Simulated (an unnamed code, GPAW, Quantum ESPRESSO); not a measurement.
# Bands by layer and vacuum level of bilayer T-MgBr2, part 2 of 7

How far below the vacuum do the levels of bilayer T-MgBr2 lie, and where along the normal do they sit?

unnamed code, Quantum ESPRESSO 7.5 and GPAW 26.7.0; DFT, PBEsol, plane-wave PAW, default files, scalar-relativistic (the session's first sound run).

So far, gap on the k-mesh (eV): step 3 (relaxation) 4.64.

### Step 4. Bands by layer

This is the main run. States are solved along the surface zone's path and weighed by where they lie along the normal, since photoemission sees the top layers.

input.yaml reads:

```yaml
crystal:
  lattice:
    - [3.8099999998, 0.0, 0.0]
    - [-1.9049999999, 3.2995567882, 0.0]
    - [0.0, 0.0, 24.39]
  atoms:
    - { symbol: Br, position: [0.3333333333, 0.6666666667, 0.685046659] }
    - { symbol: Mg, position: [0.0, 0.0, 0.6235589654] }
    - { symbol: Br, position: [0.6666666667, 0.3333333333, 0.5623396977] }
    - { symbol: Br, position: [0.3333333333, 0.6666666667, 0.4376603023] }
    - { symbol: Mg, position: [0.0, 0.0, 0.3764410346] }
    - { symbol: Br, position: [0.6666666667, 0.3333333333, 0.314953341] }
kpoints:
  mp_grid: { grid: [12, 12, 1] }
scf:
  occupations: { method: fermi_dirac, width: 0.02 }
  n_extra_bands: 10
hamiltonian:
  xc: pbesol
  pseudopotentials: { kind: paw }
output:
  forces: true
  write_potential: true
  volumetric_format: []
  efg: { contact_densities: true }
  dos:
    projected: true
    de: 0.05
    e_range: [-30, 12]
    method: { smearing: { sigma: 0.12, scheme: gaussian } }
  eigenstates:
    kpoints:
      - [0.33333333, 0.33333333, 0.0]
      - [0.31666667, 0.31666667, 0.0]
      - [0.3, 0.3, 0.0]
      - [0.28333333, 0.28333333, 0.0]
      - [0.26666667, 0.26666667, 0.0]
      - [0.25, 0.25, 0.0]
      # [... 40 more points ...]
      - [0.36666667, 0.26666667, 0.0]
      - [0.35, 0.3, 0.0]
    e_range: [-8.0, 6.0]
    unfold:
      supercell_matrix: [[1, 0, 0], [0, 1, 0], [0, 0, 1]]
      layers:
        axis: 3
        edges: [0.150951, 0.407051, 0.407902, 0.592098, 0.592949, 0.849048]
```

Command:

```console
$ dft run input.yaml --threads 8 --pin off --max-ram 14336MiB --backend cpu --events-out ev --progress --plain --runs-dir out
```

Numbers of over 12 decimals in the logs are rounded to 6 here.

Log:

```text
[...]
Crystal: 6 atoms, lattice volume = 306.614 Å³
Basis set: ecut = 420 eV, 5973 PW (Γ), exchange–correlation on 54×54×360 points (8 copies of the dense FFT grid, shifted against one another)
Bands: 34, of which v1, the nominal top of the filled ones, is band 24 counted from 1 (23 counted from 0)
Symmetry: 12 space group operations
[...]
k-points: 19 of 144
[...]
SCF iter   1: F=—  HF=-14779.002588 eV  |F-HF|=—  |Δ(HF+E_count)|=         —  Δρ=1.41e-3  dr2=6.20e-3  ethr=1.77e-3  ⟨swp⟩=12.0  Hψ=4240  notcnv=0  defer=3
[...]
SCF iter   7: F=-14779.002724 eV  HF=-14779.002724 eV  |F-HF|=1.53e-9  |Δ(HF+E_count)|=   1.67e-8  Δρ=1.86e-6  dr2=2.22e-8  ethr=2.08e-10  ⟨swp⟩=23.4  Hψ=5758  notcnv=0
SCF 1 converged in 7 iterations: F = -14779.002724 eV  dr2 = 2.22e-8
[...]
SCF converged after 7 iterations
Free energy (F): -14779.002724 eV
[...]
Internal energy: -14779.002724 eV  (E = F + TS)
E sigma→0 (E₀):  -14779.002724 eV
Fermi energy:    0.126350 eV
[...]
--- Forces (eV/Å), atoms counted from 1 ---
  atom   1  Br    -0.00000000     0.00000000     0.04551026
  atom   2  Mg     0.00000000     0.00000000     0.04308902
  atom   3  Br     0.00000000    -0.00000000     0.03403862
  atom   4  Br     0.00000000     0.00000000    -0.03403862
  atom   5  Mg    -0.00000000    -0.00000000    -0.04308902
  atom   6  Br    -0.00000000    -0.00000000    -0.04551026
  max |Σ_I F_I| component: 1.39e-17 eV/Å
--- PAW observables at the nuclei: V_zz in 10²¹ V/m², potentials from the cell's mean, atoms counted from 1 ---
  atom   1  Br V_zz =    -3.410805   η = 0.0000   by run symmetry: allowed
            electrostatic potential = -4900.422892 V   contact ρ = 292711.345984 e/Å³
  atom   2  Mg V_zz =    +0.112188   η = 0.0000   by run symmetry: allowed
            electrostatic potential = -1093.195526 V   contact ρ = 7762.074348 e/Å³
  atom   3  Br V_zz =    -3.678439   η = 0.0000   by run symmetry: allowed
            electrostatic potential = -4900.392437 V   contact ρ = 292711.956909 e/Å³
  atom   4  Br V_zz =    -3.678439   η = 0.0000   by run symmetry: allowed
            electrostatic potential = -4900.392437 V   contact ρ = 292711.956909 e/Å³
  atom   5  Mg V_zz =    +0.112188   η = 0.0000   by run symmetry: allowed
            electrostatic potential = -1093.195526 V   contact ρ = 7762.074348 e/Å³
  atom   6  Br V_zz =    -3.410805   η = 0.0000   by run symmetry: allowed
            electrostatic potential = -4900.422892 V   contact ρ = 292711.345984 e/Å³
--- Band table (eV; the first three rows and the last of 19) ---
  k-point 0: bands = [... 20 lower, -2.2825, -2.2825, -2.2228, -2.2228, 2.4208, 3.0504, 3.7359, 3.7381, ... 6 higher]
  k-point 1: bands = [... 20 lower, -2.4548, -2.3100, -2.2386, -2.2258, 2.7370, 3.2890, 4.0319, 4.0372, ... 6 higher]
  k-point 2: bands = [... 20 lower, -2.7145, -2.3948, -2.2992, -2.2593, 3.4112, 3.7429, 4.5692, 4.6018, ... 6 higher]
  k-point 18: bands = [... 20 lower, -3.1190, -3.1190, -2.7063, -2.7063, 3.8994, 4.4488, 5.5515, 5.5515, ... 6 higher]
```

Wall time 4.8 s (8 threads of AMD EPYC 7B13 (Zen 3), shared host); peak memory 0.99 GiB.

This step gave:

```
free energy                                    : -14779.0027 eV
Fermi energy                                   : 0.1263 eV
gap on the k-mesh                              : 4.644 eV
zero of energy                                 : valence-band maximum
share of occupied states in no projected shell : 0.0117 of the occupied states in the window
ionisation potential, upper face               : 7.336 eV
ionisation potential, lower face               : 7.336 eV
```

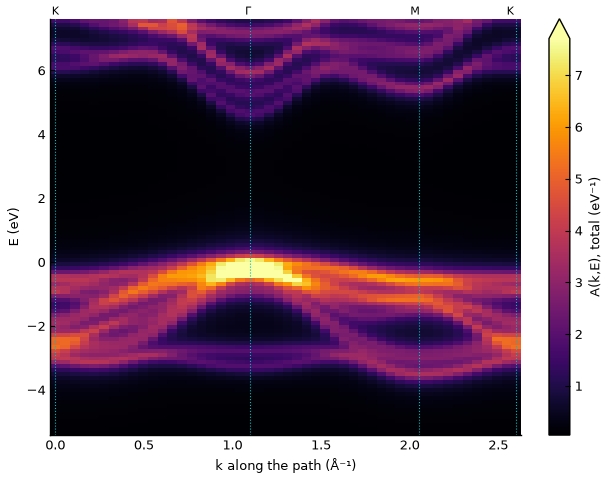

A(k,E), total over k along the path and E. Zero: valence-band maximum.

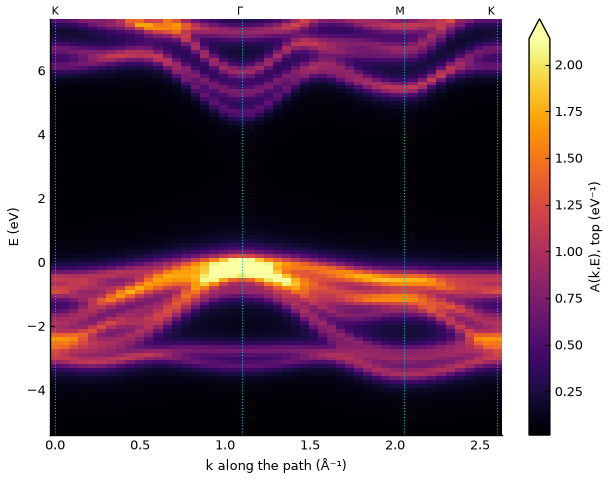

A(k,E), top over k along the path and E. Zero: valence-band maximum.

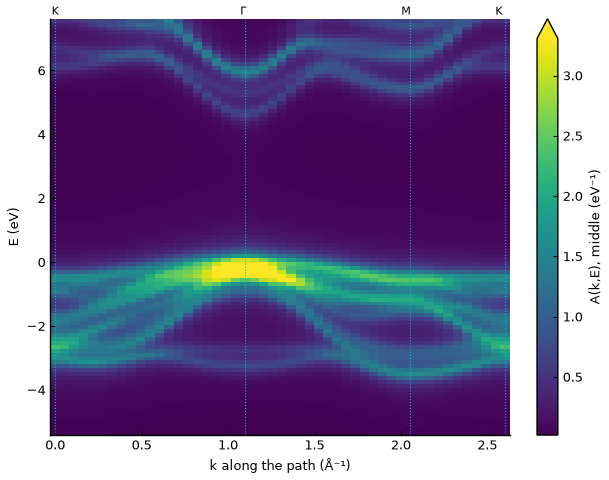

A(k,E), middle over k along the path and E. Zero: valence-band maximum.

Peaks of A(k,E) at the labelled points: for each region the eleven nearest the zero at most, each over 6 % of that point's highest, and the highest may be left out; weight and spread sum the levels within three half widths or 0.3 eV, so near peaks share levels. Peaks of the spectral function, the first 40 of 63 rows:

| point | weight on | E (eV) | A (1/eV) | weight near the peak | rms spread of levels (eV) |
| --- | --- | --- | --- | --- | --- |
| K | total | -2.63 | 5.302 | 6 | 0.271 |
| K | total | -2.41 | 5.147 | 6 | 0.311 |
| K | total | -1.93 | 3.412 | 4 | 0.278 |
| K | total | -0.89 | 4.072 | 4 | 0.206 |
| K | total | -0.51 | 3.962 | 4 | 0.206 |
| K | total | 6.13 | 1.839 | 2 | 0.275 |
| K | total | 6.67 | 1.891 | 2 | 0.275 |
| K | top | -2.39 | 1.654 | 1.84 | 0.314 |
| K | top | -1.95 | 1.026 | 1.28 | 0.269 |
| K | top | -0.89 | 1.313 | 1.22 | 0.205 |
| K | top | -0.51 | 1.136 | 1.22 | 0.205 |
| K | top | 6.13 | 0.633 | 0.721 | 0.274 |
| K | top | 6.67 | 0.707 | 0.721 | 0.274 |
| K | middle | -2.63 | 2.323 | 2.403 | 0.259 |
| K | middle | -1.79 | 1.376 | 1.428 | 0.281 |
| K | middle | -0.87 | 1.433 | 1.541 | 0.204 |
| K | middle | -0.49 | 1.676 | 1.541 | 0.204 |
| K | middle | 6.13 | 0.564 | 0.551 | 0.272 |
| K | middle | 6.67 | 0.47 | 0.551 | 0.272 |
| Γ | total | -3.27 | 1.873 | 2 | 0.261 |
| Γ | total | -2.75 | 1.908 | 2 | 0.261 |
| Γ | total | -0.33 | 8.66 | 10 | 0.271 |
| Γ | total | -0.07 | 9.611 | 9 | 0.172 |
| Γ | total | 4.65 | 1.865 | 1 | 0 |
| Γ | total | 5.27 | 2.05 | 1 | 0 |
| Γ | total | 5.95 | 3.455 | 2 | 0.001 |
| Γ | total | 7.17 | 2.821 | 2 | 0.092 |
| Γ | top | -3.25 | 0.572 | 0.681 | 0.258 |
| Γ | top | -2.75 | 0.706 | 0.681 | 0.258 |
| Γ | top | -0.87 | 0.883 | 1.323 | 0.237 |
| Γ | top | -0.07 | 2.822 | 2.492 | 0.165 |
| Γ | top | 4.65 | 0.577 | 0.305 | 0 |
| Γ | top | 5.27 | 0.753 | 0.392 | 0 |
| Γ | top | 5.95 | 0.943 | 0.535 | 0.001 |
| Γ | top | 7.21 | 0.87 | 0.618 | 0.091 |
| Γ | middle | -3.27 | 0.72 | 0.629 | 0.25 |
| Γ | middle | -2.77 | 0.49 | 0.629 | 0.25 |
| Γ | middle | -0.35 | 3.995 | 4.305 | 0.251 |
| Γ | middle | -0.07 | 3.932 | 3.983 | 0.179 |
| Γ | middle | 4.65 | 0.687 | 0.384 | 0 |

The DOS has structure finer than the step of the table below, so its rows give means over 1 eV, whole bins alone (the curve runs from -15.6 to 8.42 eV). Peaks (eV: height): total -13.0: 17.8, -3.1: 7.39, -0.5: 16.0, 7.6: 7.75; Br 4p -2.8: 6.47, -0.5: 15.8; Br 4s -13.0: 17.5; Mg 3s -13.5: 0.659, -3.2: 1.19, 5.6: 1.46, 6.1: 2.69; Mg 3p* 6.7: 3.95, 7.6: 7.31.

* holds the states left over by the projection beside any projected weight of its own. DOS against E, zero at the valence-band maximum; means over each step; values in states/eV/cell:

| E (eV) | total | Br 4p | Br 4s | Mg 3s | Mg 3p* |
| --- | --- | --- | --- | --- | --- |
| -15 | 0 | 0 | 0 | 0 | 0 |
| -14 | 0.777 | 0.00526 | 0.604 | 0.167 | 1.3e-5 |
| -13 | 7.22 | 0.0406 | 6.93 | 0.244 | 1.7e-4 |
| -12 | 4.7e-5 | 0 | 4.7e-5 | 0 | 0 |
| -11 | 0 | 0 | 0 | 0 | 0 |
| -10 | 0 | 0 | 0 | 0 | 0 |
| -9 | 0 | 0 | 0 | 0 | 0 |
| -8 | 0 | 0 | 0 | 0 | 0 |
| -7 | 0 | 0 | 0 | 0 | 0 |
| -6 | 0 | 0 | 0 | 0 | 0 |
| -5 | 0 | 0 | 0 | 0 | 0 |
| -4 | 0.181 | 0.143 | 0.00216 | 0.0350 | 0.00114 |
| -3 | 5.86 | 4.95 | 0.164 | 0.674 | 0.0738 |
| -2 | 4.10 | 3.94 | 0.0151 | 0.0433 | 0.103 |
| -1 | 8.83 | 8.64 | 0.0178 | 0.0297 | 0.149 |
| 0 | 5.03 | 4.97 | 0.00516 | 0.00460 | 0.0474 |
| 1 | 0 | 0 | 0 | 0 | 0 |
| 2 | 0 | 0 | 0 | 0 | 0 |
| 3 | 0 | 0 | 0 | 0 | 0 |
| 4 | 0.00125 | 1.7e-4 | 2.7e-4 | 7.3e-4 | 8.4e-5 |
| 5 | 0.375 | 0.0635 | 0.0397 | 0.208 | 0.0644 |
| 6 | 3.62 | 0.643 | 0.158 | 1.74 | 1.08 |
| 7 | 4.07 | 0.148 | 0.0246 | 0.301 | 3.60 |

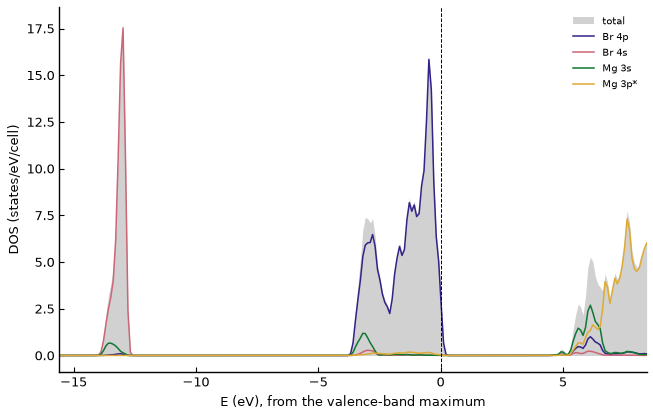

DOS against E.

This run's widths, added to any smearing of the DOS itself: Gaussian 0.6 eV, Lorentzian 0.2 eV plus 0.05 an eV of depth. Table of intensity by binding energy, zero at the valence-band maximum; values in % of the maximum within 13 eV:

| binding energy (eV) | 21.2 eV | 40.8 eV | 60 eV | 1486.7 eV | 5414.7 eV |
| --- | --- | --- | --- | --- | --- |
| 0 | 48.1 | 47.1 | 34.0 | 48.5 | 30.3 |
| 2 | 43.7 | 43.9 | 33.1 | 44.3 | 28.1 |
| 4 | 6.21 | 6.37 | 6.03 | 6.92 | 4.71 |
| 6 | 0.675 | 0.764 | 1.08 | 1.06 | 0.968 |
| 8 | 0.283 | 0.442 | 1.22 | 0.985 | 1.18 |
| 10 | 0.158 | 0.582 | 2.83 | 2.04 | 2.80 |
| 12 | - | 3.59 | 22.6 | 15.6 | 22.4 |
| 14 | - | 5.66 | 34.6 | 24.5 | 35.0 |

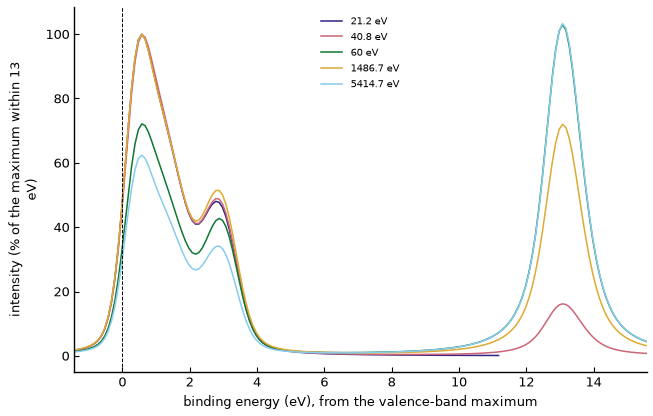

Intensity against binding energy.

Maxima picked by a test of local sharpness, so broad peaks and shoulders can be missing; peaks within 0.45 eV of a curve's cut are left out. Valence peaks, by row:

| photon energy (eV) | binding energy (eV) | height (% of the maximum within 13 eV) | main shell | its share (%) |
| --- | --- | --- | --- | --- |
| 21.2 | 2.801 | 48.09 | Br 4p | 99.6 |
| 21.2 | 0.5508 | 100 | Br 4p | 99.98 |
| 40.8 | 13.1 | 16.2 | Br 4s | 93.29 |
| 40.8 | 2.801 | 49.01 | Br 4p | 94.94 |
| 40.8 | 0.6008 | 100 | Br 4p | 99.61 |
| 60 | 13.1 | 103 | Br 4s | 97.59 |
| 60 | 2.901 | 42.73 | Br 4p | 75.98 |
| 60 | 0.6008 | 72.23 | Br 4p | 97.87 |
| 1487 | 13.1 | 72.05 | Br 4s | 98.89 |
| 1487 | 2.851 | 51.58 | Br 4p | 92.83 |
| 1487 | 0.5508 | 100 | Br 4p | 99.57 |
| 5415 | 13.1 | 103.4 | Br 4s | 99.5 |
| 5415 | 2.851 | 34.22 | Br 4p | 87.08 |
| 5415 | 0.5508 | 62.4 | Br 4p | 99.11 |

The planar mean, electrostatic potential oscillates, so the rows of the table below give means over windows of 1 Å about each position, cut where the curve ends. Its maxima inside the range that stand out by 2 % of the span (Å: eV): 8.5: -0.713, 9.9: -0.938, 12.2: 6.66, 14.5: -0.938, 15.9: -0.713. Its minima: 7.7: -7.32, 9.2: -5.40, 10.6: -7.32, 13.8: -7.32, 15.2: -5.40, 16.7: -7.32.

From the valence-band maximum. Planar mean, electrostatic potential against z; means over each step:

| z (Å) | planar mean, electrostatic potential (eV) |
| --- | --- |
| 0 | 7.34 |
| 1 | 7.34 |
| 2 | 7.34 |
| 3 | 7.34 |
| 4 | 7.34 |
| 5 | 7.32 |
| 6 | 7.03 |
| 7 | 1.05 |
| 8 | -4.98 |
| 9 | -3.58 |
| 10 | -3.21 |
| 11 | -3.38 |
| 12 | 6.07 |
| 13 | 1.40 |
| 14 | -5.22 |
| 15 | -3.51 |
| 16 | -3.03 |
| 17 | -3.70 |
| 18 | 6.24 |
| 19 | 7.29 |
| 20 | 7.33 |
| 21 | 7.34 |
| 22 | 7.34 |
| 23 | 7.34 |
| 24 | 7.34 |

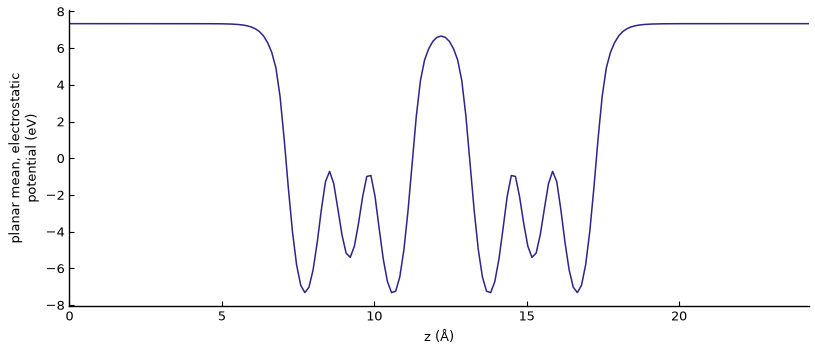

Planar mean, electrostatic potential, plotted against z.

The intensity has structure finer than the step of the table below, so its rows give means over 1 eV, whole bins alone (the curve runs from -15.6 to 1.42 eV). Peaks (eV: height): Br K-beta valence -1.0: 100.0; Br K-beta valence, E along x -1.1: 99.4; Br K-beta valence, E along y -1.1: 99.4; Br K-beta valence, E along z -0.8: 102; Br L3-N1 -13.1: 99.9.

Shapes are the site's partial DOS without matrix elements, which overweights lines from ligand s bands. Intensity against emission energy less the core level's binding energy, zero at the valence-band maximum; means over each step; values in % of the unpolarised maximum:

| emission energy less the core level's binding energy (eV) | Br K-beta valence | Br K-beta valence, E along x | Br K-beta valence, E along y | Br K-beta valence, E along z | Br L3-N1 | Mg L2,3 |
| --- | --- | --- | --- | --- | --- | --- |
| -15 | 1.38 | 1.36 | 1.36 | 1.44 | 20.5 | 2.45 |
| -14 | 1.68 | 1.62 | 1.62 | 1.78 | 56.1 | 16.9 |
| -13 | 1.98 | 1.92 | 1.92 | 2.11 | 91.7 | 20.9 |
| -12 | 2.28 | 2.24 | 2.24 | 2.34 | 44.6 | 3.17 |
| -11 | 2.69 | 2.68 | 2.68 | 2.70 | 16.6 | 0.977 |
| -10 | 3.31 | 3.33 | 3.33 | 3.28 | 8.06 | 0.503 |
| -9 | 4.25 | 4.29 | 4.29 | 4.17 | 4.71 | 0.334 |
| -8 | 5.68 | 5.75 | 5.75 | 5.55 | 3.10 | 0.272 |
| -7 | 8.02 | 8.15 | 8.15 | 7.78 | 2.23 | 0.275 |
| -6 | 12.2 | 12.4 | 12.4 | 11.7 | 1.74 | 0.371 |
| -5 | 20.6 | 21.1 | 21.1 | 19.6 | 1.55 | 0.783 |
| -4 | 38.2 | 39.2 | 39.2 | 36.3 | 2.08 | 10.2 |
| -3 | 64.3 | 65.7 | 65.7 | 61.4 | 3.55 | 67.6 |
| -2 | 86.1 | 87.7 | 87.7 | 83.0 | 2.17 | 8.09 |
| -1 | 98.2 | 97.4 | 97.4 | 99.7 | 1.31 | 4.01 |
| 0 | 76.6 | 73.7 | 73.7 | 82.4 | 0.835 | 0.868 |

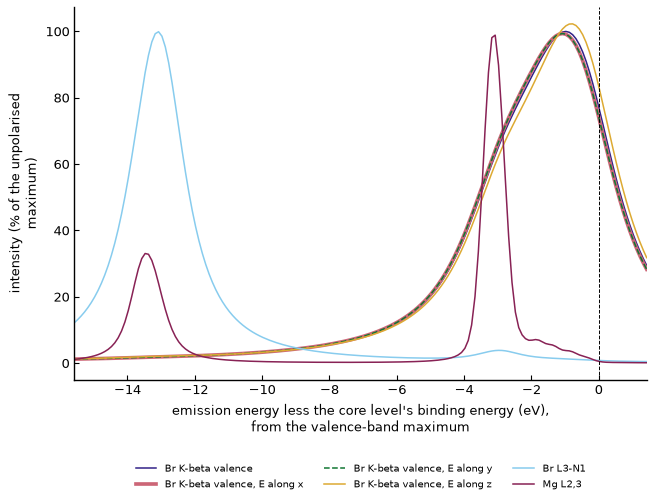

Intensity, plotted against emission energy less the core level's binding energy.

Sums over each group's atoms; left-over states aren't shared out by site. Site centres, by row:

| group | element | shell | occupied states | centre of occupied part (eV) | centre up to the window's top (eV) |
| --- | --- | --- | --- | --- | --- |
| layer 1 | Br | 4s | 1.934 | -12.83 | -12.27 |
| layer 1 | Br | 4p | 5.671 | -1.419 | -1.089 |
| layer 2 | Mg | 3s | 0.599 | -6.552 | 1.895 |
| layer 3 | Br | 4s | 1.934 | -12.85 | -12.3 |
| layer 3 | Br | 4p | 5.669 | -1.483 | -1.158 |
| other layers | Br | 4s | 3.868 | -12.84 | -12.29 |
| other layers | Br | 4p | 11.34 | -1.451 | -1.123 |
| other layers | Mg | 3s | 0.599 | -6.552 | 1.895 |

Shapes are the site's partial DOS without matrix elements, which overweights lines from ligand s bands. Emission peaks, by row:

| line | energy (eV) | height (%) |
| --- | --- | --- |
| Br K-beta valence | -1.001 | 100 |
| Br K-beta valence, E along x | -1.101 | 99.36 |
| Br K-beta valence, E along y | -1.101 | 99.36 |
| Br K-beta valence, E along z | -0.8008 | 102.3 |
| Br L3-N1 | -13.1 | 100 |
| Mg L2,3 | -13.45 | 33.23 |
| Mg L2,3 | -3.101 | 100 |

Recipe: projected DOS times atomic cross section and asymmetry factor (linear light, 30° from the polarisation), occupied states only, Fermi edge at 77 K, a Lorentzian width of 0.2 eV growing by 0.05 eV per eV of binding energy, and a resolution of 0.6 eV. Each atom is damped by exp[−depth/(λ cos θ)], θ = 60° from the normal, λ from the universal curve. Curves are cut 10 eV under the photon energy, above any shell that the free atom's threshold puts out of reach, or at the lower edge of the window: 11.2 eV at 21.2 eV, 15.6 eV at 40.8 eV, 15.6 eV at 60 eV, 15.6 eV at 1486.7 eV and 15.6 eV at 5414.7 eV. A star in tables and legends marks shells that hold the states left over by the projection (1.2 % of the filled ones), a stand-in for orbitals that the files don't project on. Matrix elements of the solid and inelastic losses aren't modelled, nor non-dipole terms, which matter above 3 keV.

How the area divides among the shells (%):

| shell | 21.2 eV | 40.8 eV | 60 eV | 1486.7 eV | 5414.7 eV |
| --- | --- | --- | --- | --- | --- |
| Br 4s | 0.0 | 10.2 | 49.9 | 35.1 | 55.6 |
| Br 4p | 99.9 | 87.7 | 45.6 | 64.2 | 43.8 |
| Mg 3s | 0.1 | 1.8 | 3.9 | 0.8 | 0.6 |

Regions along c: top from 14.5 to 20.7 Å, middle from 9.9 to 14.4 Å.

States with weight above 0.08 nearest the zero at K of the zone, within the window kept, -3.5 to 7.6 eV (levels that the program groups as degenerate share a row):

| E (eV) | weight, total | weight, top | weight, middle |
| --- | --- | --- | --- |
| -3.10 | 1.00 | 0.26 | 0.48 |
| -2.94 | 1.00 | 0.33 | 0.34 |
| -2.65 | 2.00 | 0.48 | 1.02 |
| -2.37 | 2.00 | 0.72 | 0.56 |
| -1.94 | 1.00 | 0.31 | 0.38 |
| -1.72 | 1.00 | 0.25 | 0.49 |
| -0.90 | 2.00 | 0.67 | 0.66 |
| -0.48 | 2.00 | 0.55 | 0.89 |
| 6.12 | 1.00 | 0.34 | 0.31 |
| 6.67 | 1.00 | 0.38 | 0.24 |

States with weight above 0.08 nearest the zero at Γ of the zone, within the window kept, -3.5 to 7.6 eV (levels that the program groups as degenerate share a row):

| E (eV) | weight, total | weight, top | weight, middle |
| --- | --- | --- | --- |
| -3.27 | 1.00 | 0.29 | 0.40 |
| -2.75 | 1.00 | 0.39 | 0.23 |
| -0.91 | 1.00 | 0.34 | 0.32 |
| -0.42 | 2.00 | 0.41 | 1.18 |
| -0.34 | 2.00 | 0.58 | 0.83 |
| -0.09 | 1.00 | 0.28 | 0.42 |
| -0.06 | 2.00 | 0.70 | 0.60 |
| 0.00 | 2.00 | 0.53 | 0.94 |
| 4.64 | 1.00 | 0.30 | 0.38 |
| 5.27 | 1.00 | 0.39 | 0.21 |

States with weight above 0.08 nearest the zero at M of the zone, within the window kept, -3.5 to 7.6 eV (levels that the program groups as degenerate share a row):

| E (eV) | weight, total | weight, top | weight, middle |
| --- | --- | --- | --- |
| -3.03 | 1.00 | 0.35 | 0.29 |
| -2.77 | 1.00 | 0.30 | 0.40 |
| -1.53 | 1.00 | 0.29 | 0.42 |
| -1.25 | 1.00 | 0.23 | 0.54 |
| -1.11 | 1.00 | 0.32 | 0.36 |
| -1.09 | 1.00 | 0.37 | 0.25 |
| -0.65 | 1.00 | 0.26 | 0.48 |
| -0.59 | 1.00 | 0.33 | 0.33 |
| -0.54 | 1.00 | 0.33 | 0.34 |
| -0.39 | 1.00 | 0.24 | 0.51 |

The largest force component on a free atom is 0.046 eV/Å, a little over the usual target of 0.03 eV/Å.

(Part 2 of 7 ends here.)

[Logs are printed without paths, hosts, clocks, repeated set-up lines and the standing remarks that a program may print on its own settings, such as how far it seeks lower states.]

[Hosts, paths, dates, database ids (printed as entryN), source tags and the programs' standing remarks are cut or masked in the printed files.]

[Maps of the electrostatic potential energy from the unnamed code leave out the sawtooth potential of an applied field or a dipole correction, so their vacuum need not be flat; work functions include it.]
